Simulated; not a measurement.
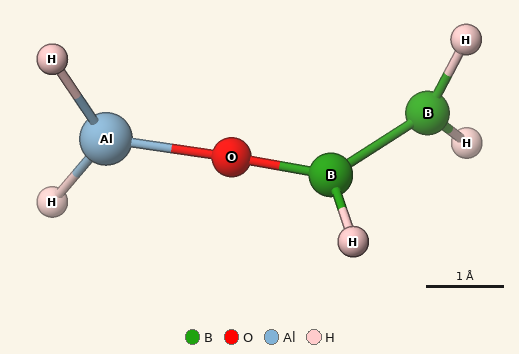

*The input geometry (ball-and-stick view, seen at a tilt). Sticks mark near contacts.*

Bond lengths as drawn: Al–H 1.58 Å, Al–O 1.68 Å, B–B 1.67 Å, B–H 1.20 to 1.22 Å and B–O 1.34 Å.

# Run report: AlB$_{2}$H$_{5}$O, molecular dynamics (part 1 of 2)

- system: AlB$_{2}$H$_{5}$O, SMILES BB[O][AlH2]
- method: RKS revPBE/def2-SVP

The geometry comes from this level: PBE0-D4/def2-TZVP. Figures and captions count atoms from 1; the log counts them from 0 in places.

### What the program printed
```
Functional definition: revPBE
  name "revPBE"
  cite "Zhang & Yang, Phys. Rev. Lett. 80, 890 (1998) doi:10.1103/PhysRevLett.80.890"
  cite "Perdew, Burke & Ernzerhof, Phys. Rev. Lett. 77, 3865 (1996) doi:10.1103/PhysRevLett.77.3865"
  parameter kappa = 1.245
  parameter beta = 0.06672455060314922
  exchange = pbe_x(kappa = kappa, mu = beta*pi^2/3)
  correlation = pbe_c(beta = beta)
934 factors; their error is unknown
mean field evaluation 1: about -10064.5919 eV, gradient 5.5e1 eV
mean field evaluation 2: about -10018.1532 eV, gradient 1.5e2 eV
mean field evaluation 4: about -10071.0970 eV, gradient 6.9e0 eV
mean field evaluation 8: about -10071.2605 eV, gradient 1.0e-1 eV
mean field evaluation 16: about -10071.2260 eV, gradient 1.7e-5 eV
mean field -10071.22603745 eV, -370.1107303541 hartree, gradient 1.7e-5 eV, S^2 0.000000; 0 other end points of the search recorded, 0 dependent functions left out
the calculation of the forces begins
reference -10071.22609382 eV, -370.1107324256 hartree; 18, 18 occupied and 67, 67 virtual orbitals, 934 factors
md step     0: t =     0.00 fs  T =  1333.3 K  F+E_penalty+E_count = -10071.22603745 eV  E_kin = 1.551120 eV  (25 SCF iters)
these checks for a lower state are left out or cut short: starts, cluster_reference, orbital_swaps, neighbouring_geometries, increment
934 factors; their error is unknown
mean field -10071.19514304 eV, -370.1095950057 hartree, gradient 1.6e-5 eV, S^2 0.000000; 0 other end points of the search recorded, 0 dependent functions left out
[... from here on the field's lines of each further geometry are left out, up to the last ...]
md step     1: t =     0.50 fs  T =  1260.1 K  F+E_penalty+E_count = -10071.19514304 eV  E_kin = 1.465963 eV  (27 SCF iters)
md step     2: t =     1.00 fs  T =  1187.3 K  F+E_penalty+E_count = -10071.14215529 eV  E_kin = 1.381280 eV  (27 SCF iters)
md step     3: t =     1.50 fs  T =  1096.4 K  F+E_penalty+E_count = -10071.07746670 eV  E_kin = 1.275456 eV  (26 SCF iters)
md step     4: t =     2.00 fs  T =  1016.3 K  F+E_penalty+E_count = -10071.01792424 eV  E_kin = 1.182313 eV  (27 SCF iters)
md step     5: t =     2.50 fs  T =   977.4 K  F+E_penalty+E_count = -10070.96773267 eV  E_kin = 1.137028 eV  (27 SCF iters)
md step     6: t =     3.00 fs  T =  1054.2 K  F+E_penalty+E_count = -10070.92497734 eV  E_kin = 1.226384 eV  (27 SCF iters)
md step     7: t =     3.50 fs  T =   982.1 K  F+E_penalty+E_count = -10070.89489434 eV  E_kin = 1.142504 eV  (27 SCF iters)
md step     8: t =     4.00 fs  T =   938.3 K  F+E_penalty+E_count = -10070.87931737 eV  E_kin = 1.091507 eV  (27 SCF iters)
md step     9: t =     4.50 fs  T =   998.9 K  F+E_penalty+E_count = -10070.87456363 eV  E_kin = 1.162017 eV  (27 SCF iters)
md step    10: t =     5.00 fs  T =  1021.5 K  F+E_penalty+E_count = -10070.86952001 eV  E_kin = 1.188294 eV  (27 SCF iters)
md step    11: t =     5.50 fs  T =  1061.6 K  F+E_penalty+E_count = -10070.85269207 eV  E_kin = 1.235056 eV  (27 SCF iters)
md step    12: t =     6.00 fs  T =  1003.6 K  F+E_penalty+E_count = -10070.82277377 eV  E_kin = 1.167541 eV  (27 SCF iters)
md step    13: t =     6.50 fs  T =  1010.5 K  F+E_penalty+E_count = -10070.78873490 eV  E_kin = 1.175499 eV  (27 SCF iters)
md step    14: t =     7.00 fs  T =   911.8 K  F+E_penalty+E_count = -10070.75701220 eV  E_kin = 1.060780 eV  (27 SCF iters)
md step    15: t =     7.50 fs  T =   923.1 K  F+E_penalty+E_count = -10070.72883291 eV  E_kin = 1.073826 eV  (27 SCF iters)
md step    16: t =     8.00 fs  T =   913.4 K  F+E_penalty+E_count = -10070.69981492 eV  E_kin = 1.062622 eV  (27 SCF iters)
md step    17: t =     8.50 fs  T =   838.7 K  F+E_penalty+E_count = -10070.67535237 eV  E_kin = 0.975650 eV  (27 SCF iters)
md step    18: t =     9.00 fs  T =   822.1 K  F+E_penalty+E_count = -10070.66501095 eV  E_kin = 0.956400 eV  (26 SCF iters)
md step    19: t =     9.50 fs  T =   812.6 K  F+E_penalty+E_count = -10070.66447505 eV  E_kin = 0.945301 eV  (27 SCF iters)
the calculation of the forces begins
reference -10070.66970037 eV, -370.0902853435 hartree; 18, 18 occupied and 67, 67 virtual orbitals, 934 factors
934 factors; their error is unknown
mean field evaluation 192: about -10070.6696 eV, gradient 2.8e-4 eV
mean field -10070.66964408 eV, -370.0902832749 hartree, gradient 2.4e-5 eV, S^2 0.000000; 1 other end points of the search recorded, 0 dependent functions left out
the calculation of the forces begins
reference -10070.66970037 eV, -370.0902853435 hartree; 18, 18 occupied and 67, 67 virtual orbitals, 934 factors
md step    20: t =    10.00 fs  T =   800.6 K  F+E_penalty+E_count = -10070.66964408 eV  E_kin = 0.931351 eV  (26 SCF iters)
```

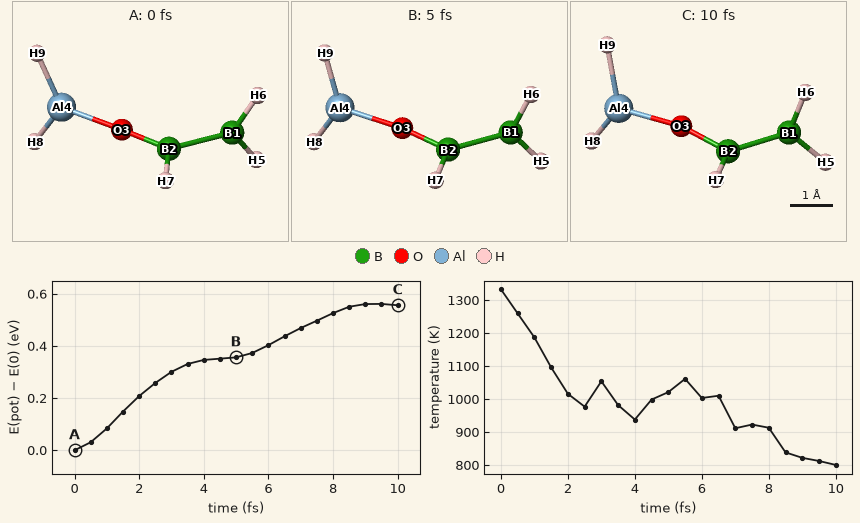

*Frames of the molecular dynamics (ball-and-stick, seen at a tilt) above the curves, on which the letters mark them.*

The trajectory kept here has 21 frames over 10 fs. The temperature starts at 1333 K, ranges from 801 to 1333 K and averages 920 K over the second half. The potential energy ends 0.556 eV above its first value. After an unweighted best fit of the last frame on the first, the root-mean-square displacement is 0.19 Å.

```
Total energy: -10070.66970037 eV, -370.0902853435 hartree
Atom 0 at    -0.836249     1.782256    -0.168013 Å, force    -0.708617     2.625574    -0.810059 eV/Å
Atom 1 at     0.485938     0.838198    -0.045994 Å, force     1.152956    -0.997361     0.608589 eV/Å
Atom 2 at     0.444157    -0.490605     0.165095 Å, force    -0.320520    -1.603395    -0.723933 eV/Å
Atom 3 at     0.510263    -2.225267     0.027822 Å, force    -0.925353     0.063937     1.011700 eV/Å
Atom 4 at    -1.205138     2.533330    -1.199827 Å, force     0.188650    -1.240502     1.458229 eV/Å
Atom 5 at    -1.269303     2.061037     0.978789 Å, force    -0.197273    -0.117969    -0.729889 eV/Å
Atom 6 at     1.640588     1.166363     0.190858 Å, force     0.154685     1.157620    -0.264612 eV/Å
Atom 7 at     0.633491    -3.005897    -1.381434 Å, force     0.174370     0.205297     0.265030 eV/Å
Atom 8 at    -0.019471    -2.767710     1.517350 Å, force     0.481100    -0.093202    -0.815056 eV/Å
Dipole moment:     0.106559    -0.281094    -0.118423 e Å
```

### Trajectory as extended XYZ (Å, eV, eV/Å), 21 frames, from step=0 to step=20
```
9
Properties=species:S:1:pos:R:3:forces:R:3 step=0 time_fs=0.0 energy=-10071.22604 temperature=1333.3
B    -1.0052    1.7697   -0.1125    0.1610  -0.1029   0.0211
B     0.3812    0.8484    0.0681   -0.2046   0.3966  -0.0216
O     0.4406   -0.4919    0.0473   -0.0126   0.3696   0.0041
Al    0.5861   -2.1682    0.0373    0.0976  -1.0888  -0.0071
H    -1.3644    2.1785   -1.1826   -0.1662   0.1857  -0.4500
H    -1.6554    2.1339    0.8287   -0.2879   0.1670   0.3917
H     1.4236    1.4573    0.2327    0.4063   0.2651   0.0645
H     0.8434   -2.8611   -1.3555    0.0327  -0.0923  -0.2044
H     0.4386   -2.9128    1.4195   -0.0264  -0.1001   0.2017
9
Properties=species:S:1:pos:R:3:forces:R:3 step=1 time_fs=0.5 energy=-10071.19514 temperature=1260.1
B    -0.9998    1.7720   -0.1179    0.5232  -0.2785   0.4187
B     0.3851    0.8460    0.0633   -0.1392   0.5902  -0.0014
O     0.4398   -0.4886    0.0545   -0.0295  -0.0933  -0.0482
Al    0.5821   -2.1704    0.0365    0.0684  -0.8083  -0.1993
H    -1.3454    2.1947   -1.1613   -0.3715   0.3762  -0.9483
H    -1.6251    2.1296    0.8347   -0.4043   0.2006   0.5020
H     1.4417    1.4310    0.2329    0.3485   0.3442   0.0526
H     0.8309   -2.8685   -1.3558    0.0440  -0.0830  -0.1988
H     0.4153   -2.8885    1.4095   -0.0397  -0.2480   0.4227
9
Properties=species:S:1:pos:R:3:forces:R:3 step=2 time_fs=1.0 energy=-10071.14215 temperature=1187.3
B    -0.9946    1.7739   -0.1230    0.8409  -0.4480   0.8705
B     0.3892    0.8437    0.0584   -0.0661   0.7635   0.0171
O     0.4391   -0.4857    0.0613   -0.0517  -0.5324  -0.0940
Al    0.5785   -2.1731    0.0359    0.0507  -0.5113  -0.4222
H    -1.3269    2.2120   -1.1411   -0.5725   0.5872  -1.4432
H    -1.5969    2.1260    0.8425   -0.4772   0.2086   0.5553
H     1.4599    1.4047    0.2336    0.2836   0.4223   0.0378
H     0.8198   -2.8730   -1.3565    0.0568  -0.0817  -0.1998
H     0.3928   -2.8654    1.3978   -0.0645  -0.4081   0.6783
9
Properties=species:S:1:pos:R:3:forces:R:3 step=3 time_fs=1.5 energy=-10071.07747 temperature=1096.4
B    -0.9892    1.7751   -0.1284    1.0762  -0.5760   1.3269
B     0.3932    0.8414    0.0537    0.0309   0.9199   0.0285
O     0.4385   -0.4831    0.0676   -0.0769  -0.9476  -0.1308
Al    0.5747   -2.1761    0.0356    0.0396  -0.2250  -0.6352
H    -1.3096    2.2328   -1.1225   -0.7430   0.7925  -1.8727
H    -1.5721    2.1221    0.8514   -0.5028   0.1865   0.5423
H     1.4784    1.3792    0.2340    0.2010   0.4924   0.0211
H     0.8081   -2.8759   -1.3571    0.0707  -0.0862  -0.2074
H     0.3713   -2.8455    1.3869   -0.0956  -0.5563   0.9274
9
Properties=species:S:1:pos:R:3:forces:R:3 step=4 time_fs=2.0 energy=-10071.01792 temperature=1016.3
B    -0.9834    1.7755   -0.1332    1.2005  -0.6117   1.6800
B     0.3969    0.8397    0.0491    0.1867   1.0506   0.0407
O     0.4384   -0.4806    0.0735   -0.1072  -1.3397  -0.1618
Al    0.5706   -2.1793    0.0351    0.0308   0.0282  -0.8099
H    -1.2941    2.2564   -1.1081   -0.8537   0.9416  -2.1374
H    -1.5502    2.1191    0.8615   -0.4916   0.1410   0.4691
H     1.4982    1.3549    0.2336    0.0773   0.5483  -0.0023
H     0.7945   -2.8796   -1.3587    0.0820  -0.0856  -0.2069
H     0.3524   -2.8295    1.3786   -0.1248  -0.6728   1.1285
9
Properties=species:S:1:pos:R:3:forces:R:3 step=5 time_fs=2.5 energy=-10070.96773 temperature=977.4
B    -0.9774    1.7752   -0.1374    1.2365  -0.5535   1.8856
B     0.4007    0.8386    0.0445    0.3572   1.1408   0.0524
O     0.4383   -0.4780    0.0794   -0.1449  -1.7076  -0.1911
Al    0.5668   -2.1823    0.0345    0.0244   0.2421  -0.9631
H    -1.2803    2.2797   -1.0986   -0.9066   1.0124  -2.2180
H    -1.5289    2.1154    0.8733   -0.4651   0.0887   0.3578
H     1.5181    1.3298    0.2324   -0.0393   0.6155  -0.0264
H     0.7822   -2.8840   -1.3618    0.0892  -0.0738  -0.1834
H     0.3336   -2.8150    1.3727   -0.1514  -0.7647   1.2861
9
Properties=species:S:1:pos:R:3:forces:R:3 step=6 time_fs=3.0 energy=-10070.92498 temperature=1054.2
B    -0.9712    1.7746   -0.1420    1.2219  -0.4189   1.9656
B     0.4050    0.8376    0.0395    0.4886   1.2069   0.0525
O     0.4385   -0.4753    0.0856   -0.1923  -2.0761  -0.2188
Al    0.5631   -2.1852    0.0338    0.0171   0.4261  -1.0713
H    -1.2684    2.3034   -1.0939   -0.9139   1.0056  -2.1482
H    -1.5069    2.1118    0.8859   -0.4336   0.0349   0.2235
H     1.5363    1.3022    0.2299   -0.1080   0.7136  -0.0442
H     0.7727   -2.8880   -1.3653    0.0945  -0.0604  -0.1521
H     0.3139   -2.8003    1.3700   -0.1743  -0.8319   1.3931
9
Properties=species:S:1:pos:R:3:forces:R:3 step=7 time_fs=3.5 energy=-10070.89489 temperature=982.1
B    -0.9646    1.7742   -0.1469    1.1433  -0.1850   1.9087
B     0.4093    0.8362    0.0346    0.6139   1.2855   0.0474
O     0.4387   -0.4729    0.0918   -0.2396  -2.4428  -0.2422
Al    0.5592   -2.1881    0.0330    0.0037   0.5646  -1.1231
H    -1.2575    2.3289   -1.0942   -0.8667   0.9018  -1.9219
H    -1.4859    2.1111    0.8975   -0.3929  -0.0237   0.0695
H     1.5535    1.2757    0.2268   -0.1718   0.8089  -0.0624
H     0.7634   -2.8930   -1.3690    0.0983  -0.0420  -0.1134
H     0.2934   -2.7873    1.3701   -0.1882  -0.8674   1.4375
9
Properties=species:S:1:pos:R:3:forces:R:3 step=8 time_fs=4.0 energy=-10070.87932 temperature=938.3
B    -0.9572    1.7737   -0.1508    1.0137   0.1288   1.7215
B     0.4139    0.8353    0.0295    0.7433   1.3274   0.0526
O     0.4385   -0.4706    0.0978   -0.2846  -2.7578  -0.2638
Al    0.5554   -2.1907    0.0320   -0.0255   0.6346  -1.1014
H    -1.2463    2.3531   -1.0995   -0.7812   0.7153  -1.5802
H    -1.4671    2.1116    0.9078   -0.3551  -0.0765  -0.0785
H     1.5696    1.2513    0.2231   -0.2270   0.8967  -0.0828
H     0.7536   -2.8997   -1.3740    0.0998  -0.0112  -0.0534
H     0.2714   -2.7776    1.3739   -0.1834  -0.8573   1.3858
```

Cost: the run behind this (9 atoms in its input) took 25 s on 2 threads of Arm Neoverse V1. The command was `dft run in.yaml --threads 2 --pin off --events-out ev --progress --plain --max-ram 4352MiB`. The host was shared, so the time is rough. The program was a development build.
